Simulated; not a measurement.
# Run report: GaSb2, band-structure calculation

GaSb2 (6 atoms in the cell), computed with DFT PBE, scalar-relativistic, plane waves, PAW, no spin polarisation.

The structure was made by a generator, so it may or may not be a known phase. Figures and captions count atoms from 1; the log counts them from 0 in places.

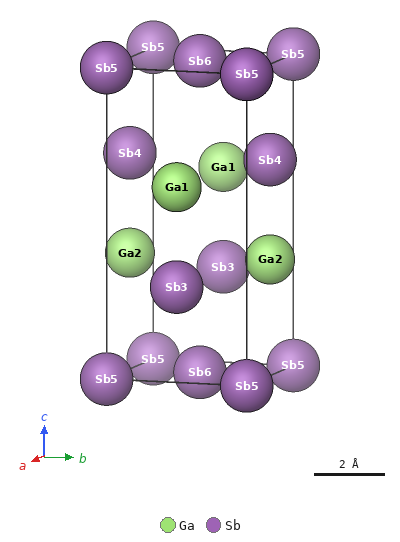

Figure 1. The input geometry (spheres-only view of the cell of the calculation, seen slightly off an axis; atoms are numbered from 1 in the order of the input).

## The input
```yaml
crystal:
  lattice:
    - [4.2260331371, 0.0, 0.0]
    - [0.0, 4.2260331371, 0.0]
    - [0.0, 0.0, 9.0069725724]
  atoms:
    - { symbol: Ga, position: [0.0, 0.5, 0.6268356206] }
    - { symbol: Ga, position: [0.5, 0.0, 0.3731643794] }
    - { symbol: Sb, position: [0.0, 0.5, 0.3061998299] }
    - { symbol: Sb, position: [0.5, 0.0, 0.6938001701] }
    - { symbol: Sb, position: [0.0, 0.0, 0.0] }
    - { symbol: Sb, position: [0.5, 0.5, 0.0] }
basis:
  ecutwfc: 420
kpoints:
  mp_grid: { grid: [10, 10, 6] }
  band_path:
    path:
      - [[0.0, 0.0, 0.0], [0.0, 0.5, 0.0], [0.5, 0.5, 0.0], [0.0, 0.0, 0.0], [0.0, 0.0, 0.5], [0.0, 0.5, 0.5], [0.5, 0.5, 0.5], [0.0, 0.0, 0.5]]
      - [[0.0, 0.5, 0.0], [0.0, 0.5, 0.5]]
      - [[0.5, 0.5, 0.0], [0.5, 0.5, 0.5]]
    npoints: 14
hamiltonian:
  xc: pbe
scf:
  occupations: { method: gaussian, width: 0.1 }
  n_extra_bands: 15
output:
  forces: true
  stress: true
  eigenvalues: true
  populations: true
  dos: { projected: true, de: 0.02, nscf_kmesh: { grid: [12, 12, 8] } }
  bader: true
  write_density: true
  write_potential: true
  elf: true
  volumetric_format: npy
```

Run on 1 thread of AMD EPYC (Zen 5), 192 GiB of memory available, shared host.

Run as:
```bash
dft run input.yaml --threads 1 --pin off --max-ram 2560MiB --backend cpu --events-out ev --progress --plain --runs-dir out
```

## Output
```
scf.n_extra_bands = 15 over 43 filled bands (N_el = 86.0): the run solves 58 bands
Engine: dft, x86_64-unknown-linux-gnu
Pseudopotentials: kind: paw
Pseudopotential: Ga, paw, valence charge 13, recommended cutoff 420 eV (normal), Ga.paw
Pseudopotential: Sb, paw, valence charge 15, recommended cutoff 420 eV (normal), Sb.paw
Functional definition: PBE
  parameter kappa = 0.804
  parameter beta = 0.06672455060314922
  exchange = pbe_x(kappa = kappa, mu = beta*pi^2/3)
  correlation = pbe_c(beta = beta)
Crystal: 6 atoms, lattice volume = 160.859 Å³
Basis set: ecut = 420 eV, 3083 PW (Γ), exchange–correlation on 60×60×128 points (8 copies of the dense FFT grid, shifted against one another)
Bands: 58, of which v1, the nominal top of the filled ones, is band 43 counted from 1 (42 counted from 0)
Symmetry: 16 space group operations
Space group: P4/nmm (ITA 129), of the structure as read, at distance tolerance 5.4e-5 Å
k-points: 84 of 600
Non-local potential: Ga, projectors of the file, l = 0: 2, l = 1: 2, l = 2: 3, l = 3: 1
Non-local potential: Sb, projectors of the file, l = 0: 2, l = 1: 2, l = 2: 2, l = 3: 2
PAW form: soft (Blöchl's): semilocal exchange-correlation on the pseudo side does not see the compensation charge
PAW one-centre angular grid: Ga, 590 points (default); XC on 64 Gauss nodes
PAW one-centre angular grid: Sb, 590 points (default); XC on 64 Gauss nodes
Initial density: superposition of atomic densities (neutral atoms: chi_scale 0, normalization atom), corrected by the library's trained network
Initial wavefunctions: pseudopotential atomic-orbital guess
Functional: x = pbe(κ = 0.804, μ = 0.2195149727645171), c = pbe(β = 0.06672455060314922)
SCF iter   1: F=—  HF=-33502.847503 eV  |F-HF|=—  |Δ(HF+E_count)|=         —  Δρ=1.90e-3  dr2=2.46e-2  ethr=1.77e-3  ⟨swp⟩=7.0  Hψ=20162  notcnv=0  defer=271
preconditioner: auto → Kerker (q_TF=auto, 2.458 Å⁻¹)  [metal: Δε(μ)=0.011 eV  Ē_g=13.550 eV  σ=0.100 eV  W_gap=0.06  n_scr=38 (ndim 8)  ℏωp=19.9 eV  f_vac=0.000  D(μ)=2.64/eV (n_scr^D=16)]
SCF iter   2: F=—  HF=-33502.843677 eV  |F-HF|=—  |Δ(HF+E_count)|=   3.83e-3  Δρ=1.17e-3  dr2=9.10e-3  ethr=2.86e-5  ⟨swp⟩=2.2  Hψ=8403  notcnv=0  defer=303
SCF iter   3: F=—  HF=-33502.843526 eV  |F-HF|=—  |Δ(HF+E_count)|=   1.51e-4  Δρ=5.80e-4  dr2=1.10e-3  ethr=1.06e-5  ⟨swp⟩=2.8  Hψ=7024  notcnv=0  defer=303
SCF iter   4: F=—  HF=-33502.843272 eV  |F-HF|=—  |Δ(HF+E_count)|=   2.54e-4  Δρ=2.59e-4  dr2=1.76e-4  ethr=1.28e-6  ⟨swp⟩=2.0  Hψ=5996  notcnv=0  defer=303
SCF iter   5: F=—  HF=-33502.843245 eV  |F-HF|=—  |Δ(HF+E_count)|=   2.78e-5  Δρ=1.64e-4  dr2=7.29e-5  ethr=2.04e-7  ⟨swp⟩=2.9  Hψ=7656  notcnv=0  defer=303
SCF iter   6: F=—  HF=-33502.843209 eV  |F-HF|=—  |Δ(HF+E_count)|=   3.54e-5  Δρ=8.31e-5  dr2=8.75e-6  ethr=8.47e-8  ⟨swp⟩=2.0  Hψ=6962  notcnv=0  defer=303
SCF iter   7: F=—  HF=-33502.843206 eV  |F-HF|=—  |Δ(HF+E_count)|=   3.45e-6  Δρ=2.39e-5  dr2=9.75e-7  ethr=1.02e-8  ⟨swp⟩=2.0  Hψ=6945  notcnv=0  defer=303
SCF iter   8: F=-33502.843206 eV  HF=-33502.843206 eV  |F-HF|=7.04e-9  |Δ(HF+E_count)|=   1.03e-7  Δρ=3.77e-6  dr2=3.85e-8  ethr=1.16e-10  ⟨swp⟩=15.1  Hψ=38427  notcnv=0
SCF 1 converged in 8 iterations: F = -33502.843206 eV  dr2 = 3.85e-8
  greatest PAW one-centre occupation: 0.996 electrons in one spin orbital (limit 2), on the Sb atom at site 5 (counted from 0), in its partial waves of l = 2
NSCF: frozen V_eff on 129 k-points
NSCF: frozen V_eff on 140 k-points
SCF converged after 8 iterations
Free energy (F): -33502.843206 eV
Harris-Foulkes:  -33502.843206 eV  (|F-HF|=7.04e-9)
Internal energy: -33502.830406 eV  (E = F + TS)
E sigma→0 (E₀):  -33502.836806 eV
Entropy (-TS):   -0.012800 eV (-2.133 meV/atom)
Fermi energy:    9.540637 eV
--- Per-component energies (eV) ---
  E_band       = -762.171215
  E_kinetic    = 1053.660554
  E_local      = -9993.206051  (includes V_loc(G=0)·N_el)
  E_nonlocal   = 2291.600366
  E_hartree    = 4585.233471
  E_xc         = -691.027128
  E_vxc        = -499.092668  (∫ρ·V_xc dr)
  E_paw        = -22270.509957  (= ΣΔE_a)
  E_vpaw       = -2785.608952  (= ΣTr[D̂ρ^β])
  E_aug_tail   = -0.000240  (compensation charges beyond the density's cutoff)
  E_ewald      = -8478.581420
  E_smearing   = -0.012800  (= −TS)
  E_closure    = -0.000000  (closes the sum)
  Σ components = -33502.843206   (vs F -33502.843206, Δ=0.00e0)
--- Forces (eV/Å), atoms counted from 1 ---
  atom   1  Ga    -0.00000000     0.00000000     0.00018753
  atom   2  Ga     0.00000000     0.00000000    -0.00018753
  atom   3  Sb     0.00000000     0.00000000    -0.00044549
  atom   4  Sb    -0.00000000     0.00000000     0.00044549
  atom   5  Sb     0.00000000     0.00000000     0.00000000
  atom   6  Sb    -0.00000000     0.00000000    -0.00000000
  max |Σ_I F_I| component: 0.00e0 eV/Å
--- Stress (GPa, compression-positive) ---
        0.000123       0.000000       0.000000
        0.000000       0.000123      -0.000000
        0.000000      -0.000000      -0.006583
  P = ⅓ Tr σ = -0.0021 GPa (-0.021 kbar)
--- Band table (eV; the first three rows and the last of 84) ---
  k-point 0: bands = ["-19.8952", "-19.8059", "-19.7867", "-19.7593", "-19.7593", "-19.6929", "-19.6929", "-19.6779", "-19.6388", "-19.5436", "-19.2936", "-19.2934", "-19.2871", "-19.2871", "-19.2869", "-19.2867", "-19.2839", "-19.2839", "-19.2820", "-19.2820", "-5.2208", "-5.1743", "-5.1677", "-5.1677", "-5.1629", "-5.1583", "-5.1484", "-5.1484", "-5.1457", "-5.1440", "-2.8562", "-0.6714", "-0.2342", "3.8684", "5.5805", "5.7898", "6.1883", "6.1883", "6.2241", "8.3325", "8.3325", "8.6890", "8.9052", "8.9052", "10.3208", "10.5806", "13.2965", "13.9512", "13.9583", "13.9583", "14.2258", "15.1338", "15.2341", "15.2341", "15.8862", "15.8862", "16.1115", "16.7151"]
  k-point 1: bands = ["-19.8951", "-19.8059", "-19.7867", "-19.7594", "-19.7594", "-19.6929", "-19.6929", "-19.6779", "-19.6388", "-19.5436", "-19.2937", "-19.2933", "-19.2872", "-19.2871", "-19.2868", "-19.2867", "-19.2838", "-19.2838", "-19.2821", "-19.2821", "-5.2208", "-5.1742", "-5.1677", "-5.1677", "-5.1629", "-5.1583", "-5.1484", "-5.1484", "-5.1457", "-5.1440", "-2.8424", "-0.8949", "0.0438", "3.8684", "4.9147", "5.9553", "6.2018", "6.2018", "6.7294", "8.1746", "8.1746", "8.7490", "9.0896", "9.0896", "10.4660", "10.5662", "12.9696", "13.4141", "13.9138", "13.9138", "14.5122", "15.0267", "15.0267", "15.3158", "15.7768", "15.8290", "15.8290", "16.9943"]
  k-point 2: bands = ["-19.8952", "-19.8059", "-19.7867", "-19.7594", "-19.7594", "-19.6929", "-19.6929", "-19.6779", "-19.6388", "-19.5436", "-19.2938", "-19.2932", "-19.2873", "-19.2872", "-19.2867", "-19.2867", "-19.2835", "-19.2835", "-19.2824", "-19.2824", "-5.2208", "-5.1741", "-5.1677", "-5.1677", "-5.1629", "-5.1583", "-5.1484", "-5.1484", "-5.1457", "-5.1440", "-2.8128", "-1.1413", "0.4148", "3.8685", "4.2763", "5.9816", "6.2304", "6.2304", "7.2596", "7.9679", "7.9679", "9.0982", "9.3529", "9.3529", "10.5386", "10.6539", "12.1591", "13.5670", "13.7279", "13.7847", "13.7847", "14.7913", "14.7913", "15.1546", "15.7081", "15.7081", "16.3666", "17.4200"]
  k-point 83: bands = ["-19.8296", "-19.8296", "-19.7677", "-19.7677", "-19.7041", "-19.7041", "-19.6865", "-19.6865", "-19.6349", "-19.6349", "-19.2906", "-19.2906", "-19.2897", "-19.2897", "-19.2857", "-19.2857", "-19.2834", "-19.2834", "-19.2789", "-19.2789", "-5.2059", "-5.2059", "-5.1754", "-5.1754", "-5.1655", "-5.1655", "-5.1498", "-5.1498", "-5.1315", "-5.1315", "0.4874", "0.4874", "0.8552", "0.8552", "3.6856", "3.6856", "5.1555", "5.1555", "5.4689", "5.4689", "7.0365", "7.0365", "8.3871", "8.3871", "8.8876", "8.8876", "14.1488", "14.1488", "15.0906", "15.0906", "16.1302", "16.1302", "16.6769", "16.6769", "16.6896", "16.6896", "18.7117", "18.7117"]
--- Löwdin populations: 6 sites ---
  site symbol       q [e]
     0     Ga     13.2553
     1     Ga     13.2553
     2     Sb     14.7824
     3     Sb     14.7824
     4     Sb     14.8510
     5     Sb     14.8510
  spilling = 0.002589 (of n_electrons = 86.000000)
--- Bader charges: 6 sites ---
  site symbol  charge [e]  shift [e]
     0     Ga      0.1981     0.0000
     1     Ga      0.1981     0.0000
     2     Sb     -0.2485     0.0000
     3     Sb     -0.2485     0.0000
     4     Sb      0.0504     0.0000
     5     Sb      0.0504     0.0000
  estimated error of the sums over rays = 2.7e-4 e
```

## File bader_charges.tsv
```
# site	symbol	x_ang	y_ang	z_ang	partial_charge_e	electrons	volume_ang3	relative_density_drop	shared_charge_e	partial_wave_shift_e
# quadrature_error_electrons = 2.7e-4
0	Ga	0.0000	2.1130	5.6459	0.19807	30.80193	22.10	-	0.19807	0.00002
1	Ga	2.1130	0.0000	3.3611	0.19807	30.80193	22.10	-	0.19807	0.00002
2	Sb	0.0000	2.1130	2.7579	-0.24848	51.24848	30.85	-	-0.24848	0.00002
3	Sb	2.1130	0.0000	6.2490	-0.24849	51.24849	30.85	-	-0.24849	0.00002
4	Sb	0.0000	0.0000	0.0000	0.05042	50.94958	27.48	-	0.05042	0.00000
5	Sb	2.1130	2.1130	0.0000	0.05042	50.94958	27.48	-	0.05042	0.00000
```

## File populations.tsv
```
# site	symbol	l	j	q
# orbitals = lowdin
# n_electrons = 86.000000
# spilling = 0.002589
0	Ga	0_4S	-	1.570661
0	Ga	1_4P	-	1.689208
0	Ga	2_3D	-	9.995452
1	Ga	0_4S	-	1.570661
1	Ga	1_4P	-	1.689208
1	Ga	2_3D	-	9.995452
2	Sb	0_5S	-	1.691734
2	Sb	1_5P	-	3.094498
2	Sb	2_4D	-	9.996156
3	Sb	0_5S	-	1.691734
3	Sb	1_5P	-	3.094498
3	Sb	2_4D	-	9.996156
4	Sb	0_5S	-	1.821945
4	Sb	1_5P	-	3.031320
4	Sb	2_4D	-	9.997712
5	Sb	0_5S	-	1.821945
5	Sb	1_5P	-	3.031320
5	Sb	2_4D	-	9.997712
```

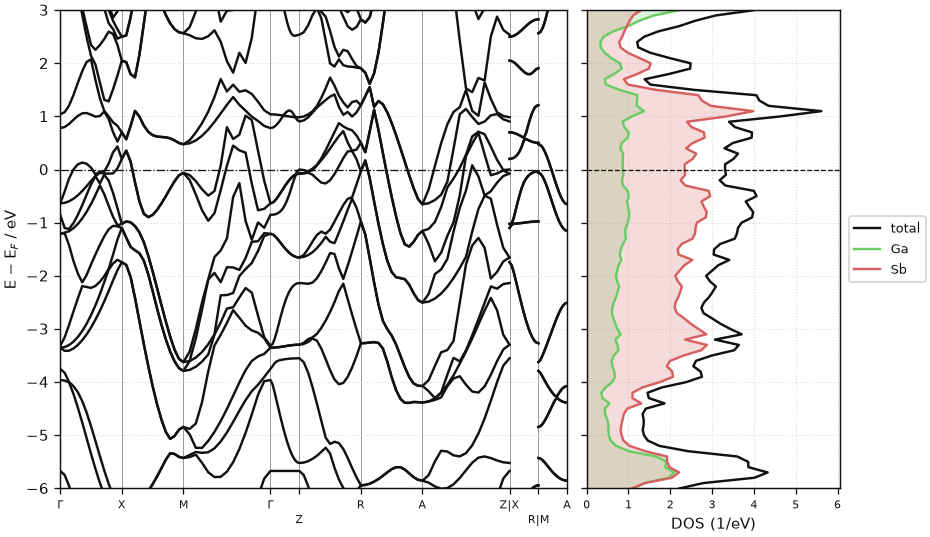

Figure 2. Band structure along Γ–X–M–Γ–Z–R–A–Z|X–R|M–A and density of states (projected on Löwdin-orthogonalised atomic shells), with energies from the Fermi level. Bands cross the Fermi level: a metal at this level of theory.

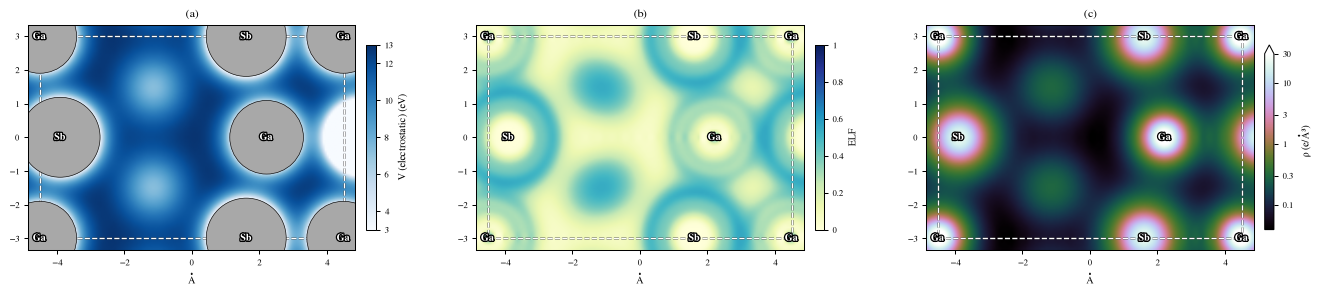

Figure 3. (a) electrostatic potential (local pseudopotential plus Hartree) felt by an electron; (b) electron localisation function; (c) valence electron density on the (110) plane of the conventional cell. Grey discs, where drawn, cover atomic cores. The section cuts through Ga and Sb sites. Ga–Sb (2.89 Å): ρ at the midpoint is about 0.27 e/Å³; the ELF is about 0.55 at the midpoint, which marks metallic bonding. Ga–Sb (3.05 Å): ρ at the midpoint is about 0.21 e/Å³; the ELF is about 0.50 at the midpoint, as expected for metallic bonding. Away from the nuclei the density in this plane falls to 0.04 e/Å³ at its lowest. The strong features right at Ga lie inside the PAW spheres (semicore, d or f shells) and say nothing about bonding. Outside the cores the potential energy rises away from the atoms and is highest about 2.1 Å from the nearest atoms; outside the discs it spans about 9 eV, and its zero is arbitrary. The fields are those of the smooth PAW valence density.

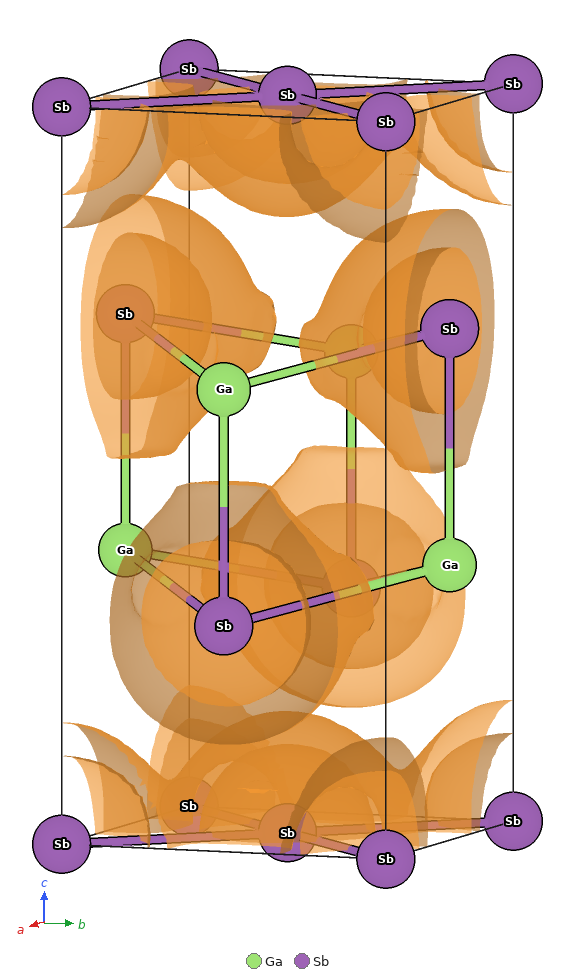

Figure 4. Isosurface of the ELF at 0.4 (orange), seen slightly off an axis. Core shells and regions of very low density are left out. Sticks mark near contacts. The outline is the cell set on symmetry axes. Along the contacts the grid gives the following. Sb–Sb (2.99 Å): the ELF is about 0.55 at the midpoint (metallic bonding.

## Results in brief

| quantity | value |
| --- | --- |
| outcome | converged |
| space group (tolerance 0.01 Å) | P4/nmm (129) |
| electrons treated | 86 |
| free energy | −33502.8432 eV |
| Fermi energy | 9.541 eV |
| gap on the k-point mesh | none (metallic) |
| pressure | 0.00 GPa |
| largest force (length of the vector) | under 0.001 eV/Å |
| wall time | 78 s |
| peak memory | 1.1 GiB |
